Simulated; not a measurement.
## V_B (−2) in a 64-atom cell of BP (F-43m)

Aim: the structure, spin and electronic states of V_B in BP (F-43m) with charge −2. The model is a cell of 64 host atoms with 1 B taken out.

Calculated with an electronic-structure code; plane-wave PAW DFT, r2SCAN; relaxation and single points of a defect supercell at fixed charge in a uniform background.

## (1) Set-up

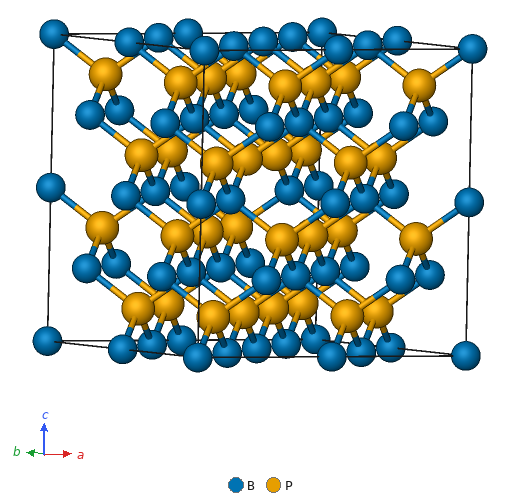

The cell as given, slightly off an axis (boron blue, phosphorus orange). Bonds to atoms that aren't drawn are left out. Some periodic images of atoms are drawn too.

The cell holds 63 atoms: 31 B and 32 P. Its edges and angles: a = 9.073 Å, b = 9.073 Å, c = 9.073 Å, α = 90.0°, β = 90.0°, γ = 90.0°. It derives from BP (space group F-43m). Nearest the centre at fractional (0.500, 0.500, 0.500): P16 at 1.96 Å, P23 at 1.96 Å, P60 at 1.96 Å, P38 at 1.96 Å, B57 at 3.21 Å, B59 at 3.21 Å, B58 at 3.21 Å, B28 at 3.21 Å. The cell carries charge −2.

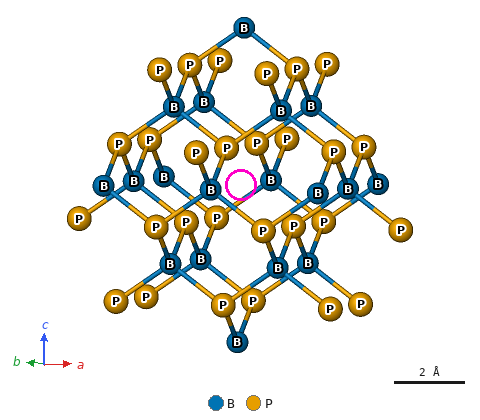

The atoms within 5 Å of the centre. A ring marks the centre wherever it is empty.

Structure file:

```xyz
63
Lattice="9.0727 0.0000 0.0000 0.0000 0.0000 -9.0727 0.0000 9.0727 0.0000" Properties=species:S:1:pos:R:3 pbc="T T T"
B     0.0000    0.0000    0.0000
B     0.0000    2.2682   -2.2682
B     2.2682    2.2682    0.0000
B     2.2682    0.0000   -2.2682
P     1.1341    1.1341   -1.1341
P     1.1341    3.4023   -3.4023
P     3.4023    3.4023   -1.1341
P     3.4023    1.1341   -3.4023
B     0.0000    4.5364    0.0000
B     0.0000    6.8046   -2.2682
B     2.2682    6.8046    0.0000
B     2.2682    4.5364   -2.2682
P     1.1341    5.6705   -1.1341
P     1.1341    7.9386   -3.4023
P     3.4023    7.9386   -1.1341
P     3.4023    5.6705   -3.4023
B     0.0000    0.0000   -4.5364
B     0.0000    2.2682   -6.8046
B     2.2682    2.2682   -4.5364
B     2.2682    0.0000   -6.8046
P     1.1341    1.1341   -5.6705
P     1.1341    3.4023   -7.9386
P     3.4023    3.4023   -5.6705
P     3.4023    1.1341   -7.9386
B     0.0000    4.5364   -4.5364
B     0.0000    6.8046   -6.8046
B     2.2682    6.8046   -4.5364
B     2.2682    4.5364   -6.8046
P     1.1341    5.6705   -5.6705
P     1.1341    7.9386   -7.9386
P     3.4023    7.9386   -5.6705
P     3.4023    5.6705   -7.9386
B     4.5364    0.0000    0.0000
B     4.5364    2.2682   -2.2682
B     6.8046    2.2682    0.0000
B     6.8046    0.0000   -2.2682
P     5.6705    1.1341   -1.1341
P     5.6705    3.4023   -3.4023
P     7.9386    3.4023   -1.1341
P     7.9386    1.1341   -3.4023
B     4.5364    4.5364    0.0000
B     4.5364    6.8046   -2.2682
B     6.8046    6.8046    0.0000
B     6.8046    4.5364   -2.2682
P     5.6705    5.6705   -1.1341
P     5.6705    7.9386   -3.4023
P     7.9386    7.9386   -1.1341
P     7.9386    5.6705   -3.4023
B     4.5364    0.0000   -4.5364
B     4.5364    2.2682   -6.8046
B     6.8046    2.2682   -4.5364
B     6.8046    0.0000   -6.8046
P     5.6705    1.1341   -5.6705
P     5.6705    3.4023   -7.9386
P     7.9386    3.4023   -5.6705
P     7.9386    1.1341   -7.9386
B     4.5364    6.8046   -6.8046
B     6.8046    6.8046   -4.5364
B     6.8046    4.5364   -6.8046
P     5.6705    5.6705   -5.6705
P     5.6705    7.9386   -7.9386
P     7.9386    7.9386   -5.6705
P     7.9386    5.6705   -7.9386
```

Known beforehand: the electronic dielectric constant, 9.31, and the static one, 9.42, computed on the host (DFPT, PBEsol, on the r2SCAN cell), and a cell off the functional's own equilibrium shifts the ionic part.

The cell's shortest repeat is 9.1 Å.

The run is spin-polarised, with the moment locked to 1 μB.

## (2) Relaxing the atoms, r2SCAN

Random displacements of about 0.05 Å break the site symmetry at the start, so that the relaxation can reach a distorted minimum if there is one. Forces are taken at one point at (¼, ¼, ¼). The cell holds 2 electrons more than the neutral one, with a uniform background that keeps it neutral on the whole. The electron count is odd, so at least one spin is unpaired; this run locks the moment at 1 μB.

qm2_M1.relax/input.yaml

```yaml
crystal:
  lattice:
    - [4.53637082, 0.0, 0.0]
    - [0.0, 0.0, -4.53637082]
    - [0.0, 4.53637082, 0.0]
  atoms:
    - { symbol: B, position: [0.0, 0.0, 0.0] }
    - { symbol: B, position: [0.0, 0.5, 0.5] }
    - { symbol: B, position: [0.5, 0.0, 0.5] }
    - { symbol: B, position: [0.5, 0.5, 0.0] }
    - { symbol: P, position: [0.25, 0.25, 0.25] }
    - { symbol: P, position: [0.25, 0.75, 0.75] }
    - { symbol: P, position: [0.75, 0.25, 0.75] }
    - { symbol: P, position: [0.75, 0.75, 0.25] }
  supercell: [2, 2, 2]
  defects: [{ vacancy: 56 }]
total_charge: -2
basis:
  ecutwfc: 500
  xc_grid: 2
hamiltonian:
  xc: r2scan
  pseudopotentials: { kind: paw, paw: { folder: soft_1 } }
kpoints:
  mp_grid: { grid: [1, 1, 1], shift: [0.25, 0.25, 0.25] }
magnetization:
  spin_polarized: true
  initial_magnetization: 1
  spin_locking: { lock_magnetization: hard }
scf:
  occupations: { method: fixed }
  max_iter: 100
output:
  forces: true
  charged_corrections: { epsilon: 9.31, static_epsilon: 9.42 }
relax:
  f_tol: 0.02
  max_steps: 80
  random_displacement: { amplitude: 0.05, seed: 5515 }
checkpoint:
  write: "../qm2_M1.relax.run"
  compress: false
  write_wavefunctions: true
  write_every: 100000
```

The run is started by

```sh
> dft run input.yaml --threads 4 --pin off --max-ram 7536MiB --backend cpu --events-out ev --progress --plain --runs-dir out
```

Numbers of over 12 decimals in the logs are rounded to 6 here.

The program printed:

```text
[... repeated set-up lines and file paths are left out, and long positions are rounded to six places ...]
Warning: This run holds its total moment fixed (magnetization.spin_locking.lock_magnetization: hard) and mixes its density by anderson or broyden (scf.mixing.algorithm, typed or taken by auto). [...]
Engine: dft, x86_64-unknown-linux-gnu
Pseudopotentials: kind: paw
Pseudopotential: B, paw, valence charge 3, recommended cutoff 500 eV (meta_gga), soft_1/B.paw
Pseudopotential: P, paw, valence charge 5, recommended cutoff 500 eV (meta_gga), soft_1/P.paw
Functional definition: r2SCAN
  parameter k0 = 0.174
  parameter k1 = 0.065
  parameter a1 = 4.9479
  exchange = r2scan_x(k0 = k0, k1 = k1, a1 = a1)
  correlation = r2scan_c
Crystal: 63 atoms, lattice volume = 746.819 Å³
Basis set: ecut = 500 eV, 18949 PW (Γ), exchange–correlation on 144×144×144 points (8 copies of the dense FFT grid, shifted against one another)
Bands: 191, of which v1, the nominal top of the filled ones, is band 128 counted from 1 (127 counted from 0)
Symmetry: 1 space group operations
k-points: 1
Non-local potential: B, projectors of the file, l = 0: 2, l = 1: 2, l = 2: 1
Non-local potential: P, projectors of the file, l = 0: 2, l = 1: 2, l = 2: 1
PAW form: soft (Blöchl's): semilocal exchange-correlation on the pseudo side does not see the compensation charge
PAW frozen core: B, regenerated for the run's functional (the file was generated under x = pbe(κ = 0.804, μ = 0.219515), c = pbe(β = 0.066725))
PAW frozen core: P, regenerated for the run's functional (the file was generated under x = pbe(κ = 0.804, μ = 0.219515), c = pbe(β = 0.066725))
PAW one-centre angular grid: B, 302 points (default); XC on 223 of its mesh's 2233 points in the sphere
PAW one-centre angular grid: P, 302 points (default); XC on 160 Gauss nodes
Initial density: superposition of atomic densities (chi_scale 0.1, normalization cell)
Starting moments: Σ|m| = 1 μB on 63 of 63 sites
Initial wavefunctions: pseudopotential atomic-orbital guess
Functional: x = r2scan, c = r2scan; τ floored in thin density (d = 2e-4 eV/Å³)
SCF iter   1: F=—  HF=-29163.010015 eV  |F-HF|=—  |Δ(HF+E_count)|=         —  Δρ=4.18e-2 (↑4.17e-2 ↓4.18e-2)  dr2=5.66e1  dr2_τ=1.68e0  dr2_m=5.27e-2  M=1.000 μB ∫|m|=1.007 μB  β_m=1.20  ethr=3.10e-3  ⟨swp⟩=6.0  Hψ=1366  notcnv=0  defer=120
preconditioner: auto → Resta (q_TF=auto, 2.281 Å⁻¹)  ε∞=4.5  [insulator: Δε(μ)=0.084 eV  Ē_g=11.607 eV  n_scr=146 (ndim 8)  ℏωp=21.7 eV  f_vac=0.000  ε∞_Penn≈4.5]
spin=Collinear: Resta preconditioning applied to the charge; magnetization (m = ρ↑ − ρ↓) channel mixes plain (no charge-response kernel on spin).
SCF iter   2: F=—  HF=-29155.876946 eV  |F-HF|=—  |Δ(HF+E_count)|=    7.13e0  Δρ=2.88e-2 (↑2.88e-2 ↓2.88e-2)  dr2=2.53e1  dr2_τ=5.39e-2  dr2_m=1.35e-3  M=1.000 μB ∫|m|=1.149 μB  β_m=1.20  ethr=3.10e-3  ⟨swp⟩=2.5  Hψ=609  notcnv=0  defer=119  κ⁻¹=1.0e0(r=1)
SCF iter   3: F=—  HF=-29152.162951 eV  |F-HF|=—  |Δ(HF+E_count)|=    3.71e0  Δρ=1.04e-2 (↑1.03e-2 ↓1.04e-2)  dr2=2.91e0  dr2_τ=1.18e-2  dr2_m=1.16e-3  M=1.000 μB ∫|m|=1.255 μB  β_m=1.20  ethr=3.10e-3  ⟨swp⟩=2.0  Hψ=536  notcnv=0  defer=120  κ⁻¹=6.5e-2(r=2)
SCF iter   4: F=—  HF=-29152.062834 eV  |F-HF|=—  |Δ(HF+E_count)|=   1.00e-1  Δρ=5.11e-3 (↑5.09e-3 ↓5.11e-3)  dr2=8.02e-1  dr2_τ=2.38e-3  dr2_m=1.82e-4  M=1.000 μB ∫|m|=1.227 μB  β_m=1.20  ethr=1.14e-3  ⟨swp⟩=3.0  Hψ=527  notcnv=0  defer=121  κ⁻¹=7.1e-3(r=3)
SCF iter   5: F=—  HF=-29152.030241 eV  |F-HF|=—  |Δ(HF+E_count)|=   3.26e-2  Δρ=1.01e-3 (↑9.70e-4 ↓1.01e-3)  dr2=2.11e-2  dr2_τ=4.97e-4  dr2_m=7.36e-4  M=1.000 μB ∫|m|=1.188 μB  β_m=1.20  ethr=3.15e-4  ⟨swp⟩=3.5  Hψ=530  notcnv=0  defer=121  κ⁻¹=2.0e-4(r=4)
SCF iter   6: F=—  HF=-29152.039042 eV  |F-HF|=—  |Δ(HF+E_count)|=   8.80e-3  Δρ=1.14e-3 (↑6.88e-4 ↓1.14e-3)  dr2=3.13e-2  dr2_τ=2.48e-4  dr2_m=1.17e-3  M=1.000 μB ∫|m|=1.209 μB  β_m=1.20  ethr=8.27e-6  ⟨swp⟩=3.5  Hψ=478  notcnv=0  defer=123  κ⁻¹=1.1e-4(r=5)
SCF iter   7: F=—  HF=-29152.038725 eV  |F-HF|=—  |Δ(HF+E_count)|=   3.17e-4  Δρ=1.13e-3 (↑6.99e-4 ↓1.13e-3)  dr2=3.01e-2  dr2_τ=2.53e-4  dr2_m=1.14e-3  M=1.000 μB ∫|m|=1.209 μB  β_m=1.20  ethr=8.27e-6  ⟨swp⟩=1.0  Hψ=268  notcnv=0  defer=123  κ⁻¹=2.6e-7(r=6)
SCF iter   8: F=—  HF=-29152.038136 eV  |F-HF|=—  |Δ(HF+E_count)|=   5.89e-4  Δρ=1.17e-3 (↑6.70e-4 ↓1.17e-3)  dr2=3.17e-2  dr2_τ=2.47e-4  dr2_m=1.44e-3  M=1.000 μB ∫|m|=1.211 μB  β_m=1.20  ethr=8.27e-6  ⟨swp⟩=2.0  Hψ=294  notcnv=0  defer=123  κ⁻¹=2.4e-7(r=7)
SCF iter   9: F=—  HF=-29152.036515 eV  |F-HF|=—  |Δ(HF+E_count)|=   1.62e-3  Δρ=1.74e-3 (↑6.79e-4 ↓1.74e-3)  dr2=7.21e-2  dr2_τ=3.98e-4  dr2_m=4.21e-3  M=1.000 μB ∫|m|=1.220 μB  β_m=1.20  ethr=8.27e-6  ⟨swp⟩=4.0  Hψ=536  notcnv=0  defer=123  κ⁻¹=2.0e-7(r=8)
SCF iter  10: F=—  HF=-29152.040741 eV  |F-HF|=—  |Δ(HF+E_count)|=   4.23e-3  Δρ=3.52e-4 (↑3.47e-4 ↓3.52e-4)  dr2=2.11e-3  dr2_τ=4.86e-5  dr2_m=5.52e-5  M=1.000 μB ∫|m|=1.215 μB  β_m=1.20  ethr=8.27e-6  ⟨swp⟩=5.0  Hψ=745  notcnv=0  defer=123  κ⁻¹=2.2e-7(r=8)
SCF iter  11: F=—  HF=-29152.042252 eV  |F-HF|=—  |Δ(HF+E_count)|=   1.51e-3  Δρ=4.54e-4 (↑1.75e-4 ↓4.54e-4)  dr2=4.47e-3  dr2_τ=2.42e-5  dr2_m=3.38e-4  M=1.000 μB ∫|m|=1.211 μB  β_m=1.20  ethr=8.29e-7  ⟨swp⟩=3.0  Hψ=626  notcnv=0  defer=123  κ⁻¹=2.0e-6(r=8)
SCF iter  12: F=—  HF=-29152.043029 eV  |F-HF|=—  |Δ(HF+E_count)|=   7.77e-4  Δρ=3.61e-4 (↑8.51e-5 ↓3.61e-4)  dr2=3.37e-3  dr2_τ=1.28e-5  dr2_m=1.92e-4  M=1.000 μB ∫|m|=1.208 μB  β_m=1.20  ethr=8.29e-7  ⟨swp⟩=3.0  Hψ=510  notcnv=0  defer=123  κ⁻¹=4.1e-6(r=8)
SCF iter  13: F=—  HF=-29152.043021 eV  |F-HF|=—  |Δ(HF+E_count)|=   7.75e-6  Δρ=3.60e-5 (↑2.55e-5 ↓3.60e-5)  dr2=5.18e-5  dr2_τ=2.30e-7  dr2_m=1.20e-6  M=1.000 μB ∫|m|=1.208 μB  β_m=1.20  ethr=8.29e-7  ⟨swp⟩=3.5  Hψ=563  notcnv=0  defer=123  κ⁻¹=2.0e-5(r=8)
SCF iter  14: F=—  HF=-29152.043024 eV  |F-HF|=—  |Δ(HF+E_count)|=   2.28e-6  Δρ=2.37e-5 (↑1.74e-5 ↓2.37e-5)  dr2=2.12e-5  dr2_τ=2.49e-7  dr2_m=6.98e-7  M=1.000 μB ∫|m|=1.207 μB  β_m=1.20  ethr=2.03e-8  ⟨swp⟩=3.0  Hψ=542  notcnv=0  defer=123  κ⁻¹=1.9e-5(r=8)
SCF iter  15: F=—  HF=-29152.043020 eV  |F-HF|=—  |Δ(HF+E_count)|=   3.22e-6  Δρ=7.92e-6 (↑7.44e-6 ↓7.92e-6)  dr2=1.73e-6  dr2_τ=5.49e-8  dr2_m=9.14e-8  M=1.000 μB ∫|m|=1.207 μB  β_m=1.20  ethr=3.92e-9  ⟨swp⟩=5.0  Hψ=1050  notcnv=0  κ⁻¹=1.5e-5(r=8)
SCF iter  16: F=—  HF=-29152.043020 eV  |F-HF|=—  |Δ(HF+E_count)|=   2.38e-7  Δρ=6.00e-6 (↑3.57e-6 ↓6.00e-6)  dr2=8.46e-7  dr2_τ=1.38e-8  dr2_m=4.65e-8  M=1.000 μB ∫|m|=1.207 μB  β_m=1.20  ethr=6.79e-10  ⟨swp⟩=4.5  Hψ=899  notcnv=0  κ⁻¹=2.1e-6(r=8)
[...]
SCF iter   4: F=—  HF=-29153.888219 eV  |F-HF|=—  |Δ(HF+E_count)|=   1.27e-6  Δρ=9.54e-6 (↑6.64e-6 ↓9.54e-6)  dr2=1.70e-6  dr2_τ=1.77e-8  dr2_m=2.73e-7  M=1.000 μB ∫|m|=1.200 μB  β_m=1.20  ethr=4.54e-9  ⟨swp⟩=2.5  Hψ=499  notcnv=0  defer=118  κ⁻¹=3.5e-2(r=3)
SCF iter   5: F=—  HF=-29153.888220 eV  |F-HF|=—  |Δ(HF+E_count)|=   8.57e-7  Δρ=8.67e-6 (↑4.68e-6 ↓8.67e-6)  dr2=1.77e-6  dr2_τ=8.10e-9  dr2_m=1.24e-7  M=1.000 μB ∫|m|=1.200 μB  β_m=1.20  ethr=6.65e-10  ⟨swp⟩=3.0  Hψ=500  notcnv=0  defer=118  κ⁻¹=1.8e-3(r=4)
SCF iter   6: F=—  HF=-29153.888220 eV  |F-HF|=—  |Δ(HF+E_count)|=   1.59e-7  Δρ=2.19e-6 (↑2.19e-6 ↓2.10e-6)  dr2=1.15e-7  dr2_τ=5.69e-10  dr2_m=2.37e-9  M=1.000 μB ∫|m|=1.200 μB  β_m=1.20  ethr=6.65e-10  ⟨swp⟩=3.0  Hψ=551  notcnv=0  defer=118  κ⁻¹=3.3e-4(r=5)
SCF iter   7: F=—  HF=-29153.888220 eV  |F-HF|=—  |Δ(HF+E_count)|=   2.29e-8  Δρ=1.99e-6 (↑1.10e-6 ↓1.99e-6)  dr2=8.73e-8  dr2_τ=4.78e-10  dr2_m=6.14e-9  M=1.000 μB ∫|m|=1.200 μB  β_m=1.20  ethr=3.92e-11  ⟨swp⟩=5.0  Hψ=1051  notcnv=0  κ⁻¹=3.2e-4(r=6)
SCF iter   8: F=—  HF=-29153.888220 eV  |F-HF|=—  |Δ(HF+E_count)|=   1.90e-8  Δρ=5.85e-7 (↑4.21e-7 ↓5.85e-7)  dr2=7.24e-9  dr2_τ=4.41e-11  dr2_m=4.64e-10  M=1.000 μB ∫|m|=1.200 μB  β_m=1.20  ethr=3.43e-11  ⟨swp⟩=5.0  Hψ=1045  notcnv=0  κ⁻¹=7.8e-5(r=7)
SCF iter   9: F=-29153.888220 eV  HF=-29153.888220 eV  |F-HF|=2.76e-10  |Δ(HF+E_count)|=   2.87e-9  Δρ=2.65e-7 (↑2.60e-7 ↓2.65e-7)  dr2=1.75e-9  dr2_τ=1.10e-11  dr2_m=3.00e-11  M=1.000 μB ∫|m|=1.200 μB  ethr=2.84e-12  ⟨swp⟩=4.0  Hψ=854  notcnv=0
SCF 7 converged in 9 iterations: F = -29153.888220 eV  dr2 = 1.75e-9
relax step   7: F+E_penalty+E_count = -29153.88821997 eV  Δ(F+E_penalty+E_count) = -6.626e-5 eV  max|allowed force component| = 7.304e-3 eV/Å  Δτ_max = 0.0011 Å  (9 SCF iters, accepted)
NSCF: frozen V_eff on 1 k-points
the band table was solved once a step of the walk had ended and its energy, with any forces and stress, was formed, with the checks that follow a solve (2205 applications of the Hamiltonian). They found nothing against the state; [...]
iter 1 solved again at ethr=1.00e-12 eV; its pass at ethr=3.10e-3 eV (dr2=1.76e-9 eV) is discarded
SCF iter   1: F=—  HF=-29153.888220 eV  |F-HF|=—  |Δ(HF+E_count)|=         —  Δρ=2.65e-7 (↑2.60e-7 ↓2.65e-7)  dr2=1.75e-9  dr2_τ=1.09e-11  dr2_m=3.01e-11  M=1.000 μB ∫|m|=1.200 μB  β_m=1.20  ethr=1.00e-12  ⟨swp⟩=2.5  Hψ=1334  notcnv=0
SCF iter   2: F=-29153.888220 eV  HF=-29153.888220 eV  |F-HF|=3.71e-10  |Δ(HF+E_count)|=  1.38e-10  Δρ=2.09e-7 (↑1.92e-7 ↓2.09e-7)  dr2=1.10e-9  dr2_τ=5.04e-12  dr2_m=6.77e-12  M=1.000 μB ∫|m|=1.200 μB  ethr=1.00e-12  ⟨swp⟩=2.0  Hψ=645  notcnv=0
SCF 8 converged in 2 iterations: F = -29153.888220 eV  dr2 = 1.10e-9
NSCF: frozen V_eff on 1 k-points
the band table was solved once a step of the walk had ended and its energy, with any forces and stress, was formed, with the checks that follow a solve (1338 applications of the Hamiltonian). They found nothing against the state; [...]
SCF converged after 2 iterations
Stability not checked: this state was not tested for a lower state beside it, because the mixer in use, unlike msr1, does not test its closes by its own steps (another_mixer; see scf.mixing.algorithm and scf.lower_state_search)
Magnetization: 1.0000 μB (128.0000 up, 127.0000 down)
Absolute magnetization: 1.2043 μB (∫|ρ↑−ρ↓|, with the PAW one-centre terms)
Spin contamination: 0.0068 ħ² per cell (⟨S²⟩ above its minimum at these occupations)
Per-site moments (μB) at R_I (Å): [(0.00124791, 0.810470), (-0.000422561, 0.811125), (-0.000798544, 0.809842), [... 60 left out ...]
Free energy (F): -29153.888220 eV
Harris-Foulkes:  -29153.888220 eV  (|F-HF|=3.71e-10)
Internal energy: -29153.888220 eV  (E = F + TS)
E sigma→0 (E₀):  -29153.888220 eV
Fermi energy:    9.757156 (↑ 9.655300, ↓ 9.757156) eV
--- Per-component energies (eV) ---
  E_band       = 588.804117
  E_kinetic    = 3840.158391
  E_local      = -1977.536593  (includes V_loc(G=0)·N_el)
  E_nonlocal   = 1243.354914
  E_hartree    = 561.583337
  E_xc         = -3234.155342
  E_vxc        = -3471.792285  (∫ρ·V_xc dr)
  E_paw        = -20582.091181  (= ΣΔE_a)
  E_vpaw       = -326.257115  (= ΣTr[D̂ρ^β])
  E_aug_tail   = 0.000009  (compensation charges beyond the density's cutoff)
  E_vtau       = 157.710140  (kinetic-family band-sum trace: ∫τ·v_τ [+ j·A + Jᵃ·Aᵃ] dr)
  E_ewald      = -9001.723095
  E_core_change = -3.478661  (= ΣΔE_core)
  E_smearing   = -0.000000  (= −TS)
  E_closure    = -0.000000  (closes the sum)
  E_deformation_potential = -32.129208  (in the stress; not in F)
  Σ components = -29153.888220   (vs F -29153.888220, Δ=0.00e0)
--- Forces (eV/Å), atoms counted from 1 ---
  atom   1  B      0.00021301    -0.00004293     0.00014216
  atom   2  B     -0.00045596     0.00011611     0.00039857
  [... 9 atoms left out ...]
  atom  12  B      0.00111266    -0.00142094    -0.00069449
  [... 3 atoms left out ...]
  atom  16  P     -0.00229570    -0.00183412    -0.00117009
  [... 2 atoms left out ...]
  atom  19  B     -0.00078888    -0.00190620    -0.00014676
  [... 3 atoms left out ...]
  atom  23  P     -0.00345771     0.00543855     0.00041874
  [... 3 atoms left out ...]
  atom  27  B      0.00069337    -0.00077274    -0.00110893
  atom  28  B     -0.00053018    -0.00400801    -0.00051540
  [... 9 atoms left out ...]
  atom  38  P     -0.00084859     0.00731567    -0.00095969
  [... 3 atoms left out ...]
  atom  42  B      0.00291623    -0.00277660    -0.00132481
  [... 7 atoms left out ...]
  atom  50  B      0.00271191     0.00103318     0.00168498
  [... 9 atoms left out ...]
  atom  60  P      0.00239589    -0.00153591    -0.00235266
  [... 3 atoms left out ...]
  max |Σ_I F_I| component: 3.29e-3 eV/Å
--- Charged-cell corrections in eV (Makov–Payne, q = -2.000 e, ε = 9.420) ---
  F (periodic)     = -29153.888220  (uncorrected; the corrections below are reported, never added to it)
  E_corr1          = +0.956087  (monopole, q²α_M/2εL)
  F Makov-Payne    = -29152.932133  (F + E_corr1; no measured alignment; for a localised charge, not one spread in a band: unchecked)
  no potential alignment in this run, which stands beside a crystal: run the host's input off dft write-host-input, and read the two finished runs by dft place-levels (neither reads a slab, a wire or a sheet, whose cell leaves a vacuum)
--- Band table (eV) ---
  k-point 0 ↑: bands = ["-6.9324", "-6.1955", "-6.1810", "-6.0546", [... 183 left out ...] "15.3414", "15.3484", "15.3755", "15.4654"]
  k-point 0 ↓: bands = ["-6.9192", "-6.1771", "-6.1688", "-6.0435", [... 183 left out ...] "15.3722", "15.3962", "15.4159", "15.4855"]
--- Relaxed structure (7 steps of the walk, 6 accepted, 0 SCFs on fresh bases) ---
  F+E_penalty+E_count = -29153.88821997 eV   max|allowed force component| = 7.304e-3 eV/Å
  atoms:
    - { symbol: B, position: [-0.000418, -0.000373, -1.8984667408611385e-5] }
    - { symbol: B, position: [-0.000356, 0.250834, 0.251063] }
    [... 9 atoms left out ...]
    - { symbol: B, position: [0.250686, 0.249568, 0.501276] }
    [... 3 atoms left out ...]
    - { symbol: P, position: [0.381295, 0.372270, 0.620966] }
    [... 2 atoms left out ...]
    - { symbol: B, position: [0.250328, 0.503807, 0.250592] }
    [... 3 atoms left out ...]
    - { symbol: P, position: [0.377753, 0.624652, 0.376968] }
    [... 3 atoms left out ...]
    - { symbol: B, position: [0.253642, 0.499043, 0.746151] }
    - { symbol: B, position: [0.249248, 0.750745, 0.496648] }
    [... 9 atoms left out ...]
    - { symbol: P, position: [0.620195, 0.372415, 0.380633] }
    [... 3 atoms left out ...]
    - { symbol: B, position: [0.499176, 0.248342, 0.749997] }
    [... 7 atoms left out ...]
    - { symbol: B, position: [0.496195, 0.751277, 0.248938] }
    [... 9 atoms left out ...]
    - { symbol: P, position: [0.620335, 0.620373, 0.621003] }
    [... 3 atoms left out ...]
```

Wall time 93 s (4 threads of Intel Xeon 6975P-C (Granite Rapids), shared host); peak memory 2.5 GiB.

[end of part 1 of 2]

[Logs are printed without paths, hosts, clocks, repeated set-up lines and the standing remarks that a program may print on its own settings, such as how far it seeks lower states.]

[Hosts, paths, dates, database ids (printed as entryN), source tags and the programs' standing remarks are cut or masked in the printed files.]

[A defect's name tells the site on which it was built; relaxed atoms can leave that site.]

[For some hosts the program warned that the k-mesh of the response run may be too coarse for force constants and the static dielectric constant; such warnings are not shown here.]
